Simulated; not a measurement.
# Vibrations at H_i in YOF (P4/nmm)

Which modes are local to H_i in YOF (P4/nmm), and how do they shift with mass?

Main program and level: unnamed code; plane-wave PAW DFT, LDA; finite-displacement force constants among the atoms nearest to a defect, the others at rest.

## 1. The structure

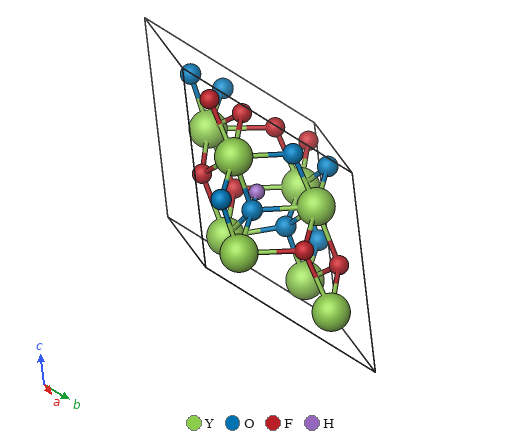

The cell as given, slightly off an axis (yttrium green, oxygen blue, fluorine red, hydrogen purple).

The cell holds 25 atoms: 8 Y, 8 O, 8 F and 1 H. Its edges and angles: a = 7.558 Å, b = 7.558 Å, c = 7.558 Å, α = 120.1°, β = 120.1°, γ = 89.8°. It derives from YOF (space group P4/nmm). Nearest the centre at fractional (0.203, 0.315, 0.112): H25 at 0.20 Å, O9 at 0.86 Å, Y2 at 2.09 Å, O16 at 2.15 Å, O14 at 2.16 Å, Y5 at 2.30 Å, Y7 at 2.31 Å, F21 at 2.32 Å. The cell carries charge +1.

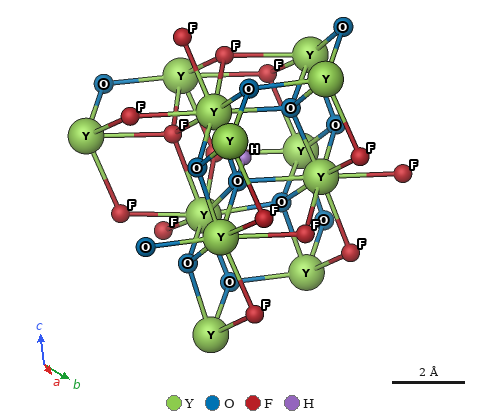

The atoms within 5 Å of the centre.

The cell's shortest repeat is 7.5 Å.

## 2. Vibrational modes, charge +1

Displacing only the atoms next to the defect is far cheaper than the whole cell and serves for modes that stay there; each atom costs up to six self-consistent solves.

The 8 atoms nearest to the defect's light atom are displaced in turn, the others stay at rest.

phon.qp1/input.yaml

```yaml
crystal:
  lattice:
    - [-3.77072651, 3.77072651, 5.35532771]
    - [3.77072651, -3.77072651, 5.35532771]
    - [3.77072651, 3.77072651, -5.35532771]
  atoms:
    - { symbol: "Y", position: [0.35628369023, 0.10691893382, 0.74932199962] }
    - { symbol: "Y", position: [0.36671264563, 0.62894121965, 0.26093949383] }
    - { symbol: "Y", position: [0.85817624508, 0.10446578253, 0.24499021464] }
    - { symbol: "Y", position: [0.85619876212, 0.60787771818, 0.75036948043] }
    - { symbol: "Y", position: [0.40686974023, 0.13396989479, 0.26025739036] }
    - { symbol: "Y", position: [0.39194436686, 0.64163930396, 0.74423011502] }
    - { symbol: "Y", position: [0.8724038881, 0.13399398699, 0.72580361943] }
    - { symbol: "Y", position: [0.8960880886, 0.64162565892, 0.24836765404] }
    - { symbol: O, position: [0.23677471831, 0.24672357958, 0.00859746381] }
    - { symbol: O, position: [0.25398200189, 0.75550757678, 0.50027496081] }
    - { symbol: O, position: [0.75080397861, 0.25025251795, 0.49818278764] }
    - { symbol: O, position: [0.74754303148, 0.74639939671, -0.00250453378] }
    - { symbol: O, position: [0.0026847935, 0.0035853114, 0.50435313372] }
    - { symbol: O, position: [0.00605674415, 0.49517948613, 4.868526e-05] }
    - { symbol: O, position: [0.497945801, 0.00364980766, -0.00034770682] }
    - { symbol: O, position: [0.49380827695, 0.49510880029, 0.4877585437] }
    - { symbol: F, position: [0.25323667724, 0.25018267136, 0.50125074516] }
    - { symbol: F, position: [0.25231105291, 0.7541013992, 0.00398745169] }
    - { symbol: F, position: [0.74771321797, 0.24998023375, -0.00449617418] }
    - { symbol: F, position: [0.74885683003, 0.75428120192, 0.50075408583] }
    - { symbol: F, position: [-0.00043739988, 0.00351915639, 0.00295429014] }
    - { symbol: F, position: [0.00096867181, 0.50185245566, 0.49943984114] }
    - { symbol: F, position: [0.49905967231, 0.00452390429, 0.50406735834] }
    - { symbol: F, position: [0.4926863912, 0.49476279709, 0.00109800966] }
    - { symbol: H, position: [0.18399866565, 0.30063476373, 0.11534330325] }
  host:
    repeats: [1, 1, 1]
    atoms:
      - { symbol: "Y", position: [0.35658367, 0.10658367, 0.75] }
      - { symbol: "Y", position: [0.35658367, 0.60658367, 0.25] }
      # ... 22 more atoms of the perfect host
total_charge: 1
basis:
  ecutwfc: 420
  xc_grid: 2
hamiltonian:
  xc: lda
kpoints:
  mp_grid: { grid: [1, 1, 1] }
scf:
  occupations: { method: fermi_dirac, width: 0.01 }
  max_iter: 80
output: {}
checkpoint:
  read: "../qp1.relax_smeared.run"
  write: "../phon.qp1.run"
  compress: false
  write_wavefunctions: false
  write_every: 100000
phonons:
  supercell: [1, 1, 1]
  displaced_sites: [1, 4, 6, 8, 13, 15, 20, 24]
```

Run with:

```sh
dft run input.yaml --threads 4 --pin off --max-ram 7536MiB --backend cpu --events-out ev --progress --plain --runs-dir out
```

Numbers of over 12 decimals in the logs are rounded to 6 here.

Log:

```text
[... repeated set-up lines and file paths are left out, and long positions are rounded to six places ...]
Engine: dft, x86_64-unknown-linux-gnu
Pseudopotentials: kind: paw
Pseudopotential: Y, paw, valence charge 11, recommended cutoff 420 eV (normal), Y.paw
Pseudopotential: O, paw, valence charge 6, recommended cutoff 420 eV (normal), O.paw
Pseudopotential: F, paw, valence charge 7, recommended cutoff 420 eV (normal), F.paw
Pseudopotential: H, paw, valence charge 1, recommended cutoff 420 eV (normal), H.paw
Functional definition: SPW92
  exchange = slater_x
  correlation = pw_c
Crystal: 25 atoms, lattice volume = 304.576 Å³
Basis set: ecut = 420 eV, 5961 PW (Γ), exchange–correlation on 108×108×108 points (8 copies of the dense FFT grid, shifted against one another)
Bands: 121, of which v1, the nominal top of the filled ones, is band 96 counted from 1 (95 counted from 0)
Symmetry: 1 space group operations
k-points: 1
Non-local potential: Y, projectors of the file, l = 0: 3, l = 1: 2, l = 2: 2, l = 3: 1
Non-local potential: O, projectors of the file, l = 0: 2, l = 1: 2, l = 2: 1
Non-local potential: F, projectors of the file, l = 0: 2, l = 1: 2, l = 2: 1
Non-local potential: H, projectors of the file, l = 0: 2, l = 1: 1
PAW form: soft (Blöchl's): semilocal exchange-correlation on the pseudo side does not see the compensation charge
PAW frozen core: Y, regenerated for the run's functional, and the local potential with it (the file was generated under x = pbe(κ = 0.804, μ = 0.219515), c = pbe(β = 0.066725))
PAW frozen core: O, regenerated for the run's functional, and the local potential with it (the file was generated under x = pbe(κ = 0.804, μ = 0.219515), c = pbe(β = 0.066725))
PAW frozen core: F, regenerated for the run's functional, and the local potential with it (the file was generated under x = pbe(κ = 0.804, μ = 0.219515), c = pbe(β = 0.066725))
PAW one-centre angular grid: Y, 590 points (default); XC on 64 Gauss nodes
PAW one-centre angular grid: O, 110 points (default); XC on 64 Gauss nodes
PAW one-centre angular grid: F, 110 points (default); XC on 64 Gauss nodes
PAW one-centre angular grid: H, 110 points (default); XC on 64 Gauss nodes
Initial density: read from a saved state, or passed on in memory by an earlier SCF of this step, an earlier step, the calling program or the single point that the run made first
Initial wavefunctions: those read from a saved state, or passed on in memory by an earlier step or the calling program
Functional: x = slater, c = lda
iter 1 solved again at ethr=2.08e-11 eV; its pass at ethr=3.10e-3 eV (dr2=3.99e-8 eV) is discarded
SCF iter   1: F=—  HF=-40834.045163 eV  |F-HF|=—  |Δ(HF+E_count)|=         —  Δρ=4.44e-6  dr2=4.00e-8  ethr=2.08e-11  ⟨swp⟩=2.0  Hψ=340  notcnv=0
preconditioner: auto → Resta (q_TF=auto, 2.526 Å⁻¹)  ε∞=3.8  [insulator: Δε(μ)=4.907 eV  Ē_g=16.981 eV  σ=0.010 eV  W_gap=1.00  n_scr=64 (ndim 8)  ℏωp=28.2 eV  f_vac=0.056  D(μ)=0.00/eV (n_scr^D=0)  ε∞_Penn≈3.8]
SCF iter   2: F=—  HF=-40834.045163 eV  |F-HF|=—  |Δ(HF+E_count)|=   4.85e-9  Δρ=1.97e-6  dr2=9.39e-9  ethr=2.08e-11  ⟨swp⟩=2.0  Hψ=200  notcnv=0
SCF iter   3: F=—  HF=-40834.045163 eV  |F-HF|=—  |Δ(HF+E_count)|=  5.82e-11  Δρ=1.01e-6  dr2=2.93e-9  ethr=4.89e-12  ⟨swp⟩=2.0  Hψ=175  notcnv=0
SCF iter   4: F=—  HF=-40834.045163 eV  |F-HF|=—  |Δ(HF+E_count)|=  8.00e-11  Δρ=3.39e-7  dr2=2.93e-10  ethr=1.52e-12  ⟨swp⟩=2.0  Hψ=171  notcnv=0
SCF iter   5: F=-40834.045163 eV  HF=-40834.045163 eV  |F-HF|=2.91e-11  |Δ(HF+E_count)|=  3.64e-11  Δρ=1.26e-7  dr2=3.94e-11  ethr=1.00e-12  ⟨swp⟩=5.0  Hψ=392  notcnv=0
SCF 1 converged in 5 iterations: F = -40834.045163 eV  dr2 = 3.94e-11
[...]
SCF 2 converged in 9 iterations: F = -40834.045119 eV  dr2 = 1.05e-12
[...]
SCF 3 converged in 5 iterations: F = -40834.045123 eV  dr2 = 1.15e-12
[...]
SCF 8 converged in 9 iterations: F = -40834.045067 eV  dr2 = 2.15e-12
[...]
SCF 9 converged in 5 iterations: F = -40834.045080 eV  dr2 = 1.28e-12
[...]
SCF 10 converged in 8 iterations: F = -40834.045153 eV  dr2 = 8.66e-13
[...]
SCF 11 converged in 4 iterations: F = -40834.045153 eV  dr2 = 4.89e-12
[...]
SCF 12 converged in 8 iterations: F = -40834.045111 eV  dr2 = 4.95e-12
[...]
SCF 13 converged in 4 iterations: F = -40834.045113 eV  dr2 = 2.68e-12
[...]
SCF 14 converged in 9 iterations: F = -40834.045057 eV  dr2 = 2.41e-12
[...]
SCF 45 converged in 4 iterations: F = -40834.045148 eV  dr2 = 3.60e-12
[...]
SCF 46 converged in 8 iterations: F = -40834.045151 eV  dr2 = 3.02e-13
[...]
SCF 47 converged in 5 iterations: F = -40834.045152 eV  dr2 = 9.47e-13
[...]
SCF 48 converged in 8 iterations: F = -40834.045140 eV  dr2 = 4.29e-12
[...]
SCF 49 converged in 5 iterations: F = -40834.045144 eV  dr2 = 1.09e-12
SCF converged after 5 iterations
Free energy (F): -40834.045163 eV
Harris-Foulkes:  -40834.045163 eV  (|F-HF|=2.91e-11)
Internal energy: -40834.045163 eV  (E = F + TS)
E sigma→0 (E₀):  -40834.045163 eV
Fermi energy:    10.917033 eV
--- Per-component energies (eV) ---
  E_band       = -793.599141
  E_kinetic    = 5523.605622
  E_local      = -10845.622145  (includes V_loc(G=0)·N_el)
  E_nonlocal   = 1434.982933
  E_hartree    = 3777.011367
  E_xc         = -2601.836861
  E_vxc        = -3173.670199  (∫ρ·V_xc dr)
  E_paw        = -24475.395232  (= ΣΔE_a)
  E_vpaw       = -1286.953663  (= ΣTr[D̂ρ^β])
  E_aug_tail   = 0.035528  (compensation charges beyond the density's cutoff)
  E_ewald      = -13651.144447
  E_core_change = 4.318072  (= ΣΔE_core)
  E_smearing   = -0.000000  (= −TS)
  E_closure    = -0.000000  (closes the sum)
  E_deformation_potential = 19.006618  (in the stress; not in F)
  Σ components = -40834.045163   (vs F -40834.045163, Δ=0.00e0)
--- Forces (eV/Å), atoms counted from 1 ---
  atom   1  Y     -0.00239533     0.00030998     0.00252758
  atom   2  Y      0.00255014     0.00032741     0.00220523
  [... 2 atoms left out ...]
  atom   5  Y      0.00114073    -0.00269565     0.00115162
  [... 1 atom left out ...]
  atom   7  Y      0.00102440     0.00230565     0.00044422
  [... 1 atom left out ...]
  atom   9  O      0.00335737    -0.00010877    -0.00261941
  atom  10  O     -0.00104949    -0.00001700     0.00035060
  [... 3 atoms left out ...]
  atom  14  O     -0.00074582    -0.00007836    -0.00016102
  [... 1 atom left out ...]
  atom  16  O     -0.00075627     0.00004458    -0.00010338
  atom  17  F      0.00070886    -0.00099556    -0.00046423
  [... 3 atoms left out ...]
  atom  21  F      0.00044002    -0.00003522    -0.00094947
  [... 3 atoms left out ...]
  atom  25  H     -0.00267206     0.00011189    -0.00044376
  max |Σ_I F_I| component: 1.76e-7 eV/Å
--- Band table (eV) ---
  k-point 0: bands = ["-31.0111", "-30.9663", "-30.8449", "-30.8085", [... 113 left out ...] "16.2834", "16.3086", "16.3212", "16.7632"]
--- Phonons: 48 displaced members + reference (amplitude 0.0025 Å, Σ member SCF iterations 313) ---
  symmetry images taken by strict's conditions (phonons.symmetry_images: auto; settled by no image being taken that strict refuses)
  force constants formed among 8 of 25 sites (Y 1, Y 4, Y 6, O 8, O 13, O 15, F 20, H 24); the other 17 at rest. The modes move the named sites alone.
  the frequencies, the zero-point energy and the sums are of the block with the acoustic sum rule laid on its rows. Row sums over every site: 6.3e-4 eV/Å² at the most
  transpose residual: 4.2e-4 eV/Å²
  largest component of a force at the reference: 3.4e-3 eV/Å on a named site, 3.0e-3 eV/Å on a site at rest
  frequencies among the named sites at Γ of the cell (cm⁻¹): 133.63 135.89 160.25 191.01 196.46 200.49 209.06 214.20 235.22 238.83 257.46 289.19 328.50 351.13 383.85 398.30 423.75 451.67 495.31 520.94 531.49 921.23 937.67 3450.68
  unstable modes among the named sites: 0
  frequencies as built, with no sum rule (cm⁻¹): 133.64 135.90 160.25 191.01 196.46 200.49 209.06 214.20 235.22 238.83 257.46 289.19 328.50 351.13 383.85 398.30 423.75 451.67 495.31 520.94 531.49 921.22 937.69 3450.68
  zero-point energy: 0.722593 eV/cell   skipped modes (ω ≤ 0): 0
  not written: the harmonic force-constant file, the file of eigenvectors (these modes' are written with the force constants), the density of states and the dispersion, which are of every site
```

Run time: 30 s. Hardware: 4 threads of Intel Xeon Platinum 8488C (Sapphire Rapids), shared host; peak memory 0.59 GiB; 100 s of CPU time.

The column dr2 measures how far the density is from self-consistency, as an energy; F and HF (Harris–Foulkes) agree once it is small.

Frequencies (cm⁻¹): 134, 136, 160, 191, 196, 200, 209, 214, 235, 239, 257, 289, 328, 351, 384, 398, 424, 452, 495, 521, 531, 921, 938, 3451.

The highest modes, neighbours within 0.3 cm⁻¹ together, with the atoms that hold the largest share of the mass-weighted motion:

```
mode (cm⁻¹)  modes  mostly on  share
       3451      1        H25   0.94
        938      1        H25   0.97
        921      1        H25   0.96
        531      1  3 O atoms   0.98
        521      1  3 O atoms   0.97
        495      1  2 O atoms   0.97
        452      1  3 O atoms   0.99
        424      1  3 O atoms   0.89
        398      1  3 O atoms   0.97
        384      1  3 O atoms   0.69
        351      1  3 O atoms   0.91
        328      1  3 O atoms   0.89
```

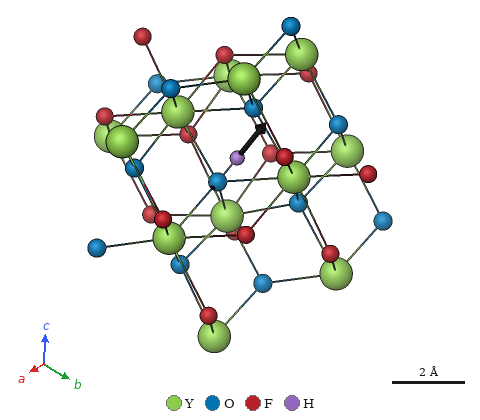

Displacements in the mode at 3451 cm⁻¹; arrows are exaggerated.

The same force constants with one atom's mass changed (harmonic; one of equivalent atoms and modes; a selection: the three modes with most weight on each atom were tried, and rows pass where the shift fits the atom's share). 0.113 u is the muon, whose zero-point motion makes the harmonic value poor.

```
atom  mass (u)  new mass (u)  mode (cm⁻¹)  with the new mass (cm⁻¹)  old over new
 H25     1.008         0.113         3451                     10010         0.345
 H25     1.008         0.113          938                      2760         0.340
 H25     1.008         0.113          921                      2699         0.341
 H25     1.008         2.014         3451                      2514         1.372
 H25     1.008         2.014          938                       675         1.389
 H25     1.008         2.014          921                       668         1.380
 H25     1.008         3.016         3451                      2114         1.632
 H25     1.008         3.016          938                       567         1.653
 H25     1.008         3.016          921                       569         1.619
 O16    15.999        17.999          495                       484         1.024
 O16    15.999        17.999          398                       390         1.021
  O9    15.999        17.999          384                       374         1.027
  O9    15.999        17.999          328                       315         1.042
```

## 3. Outcome

| Property | Result |
| --- | --- |
| atoms displaced | 8 |
| highest modes | 3451, 938, 921, 531 cm⁻¹ |
| highest mode lies on | H25, share 0.94 |

What this shows: The highest mode among the displaced atoms lies at 3451 cm⁻¹, with a share of 0.94 on H25. More than 3 % above the host's highest zone-centre mode (618 cm⁻¹, from a linear-response run of the host's unit cell, which may be at another functional or a lower cutoff, so it is good to some per cent) lie 3451 cm⁻¹ (H25), 938 cm⁻¹ (H25), 921 cm⁻¹ (H25). A mode above the host's spectrum can't spread into the crystal, and holding atoms can only lower the highest mode, so that one is local unless the host has higher modes off the zone centre. In the relaxed cell the nearest neighbours of H25 are O9 at 0.98 Å, F21 at 2.15 Å and O16 at 2.20 Å. Deuterium moves the 3451 cm⁻¹ mode to 2514 cm⁻¹, a ratio of 1.372 against √2 = 1.414 for a hydrogen on a fixed wall. These values are harmonic: anharmonicity lowers a free stretch of hydrogen by some per cent, and for hydrogen in a short hydrogen bond or a bridge it is much larger. Limits: harmonic modes at zero temperature, the far atoms held, one cell of 25 atoms sampled at the zone centre, and LDA's own bond lengths, which move frequencies by a few per cent.

[Logs are printed without paths, hosts, clocks, repeated set-up lines and the standing remarks that a program may print on its own settings, such as how far it seeks lower states.]

[Hosts, paths, dates, database ids (printed as entryN), source tags and the programs' standing remarks are cut or masked in the printed files.]

[For some hosts the program warned that the k-mesh of the response run may be too coarse for force constants and the static dielectric constant; such warnings are not shown here.]
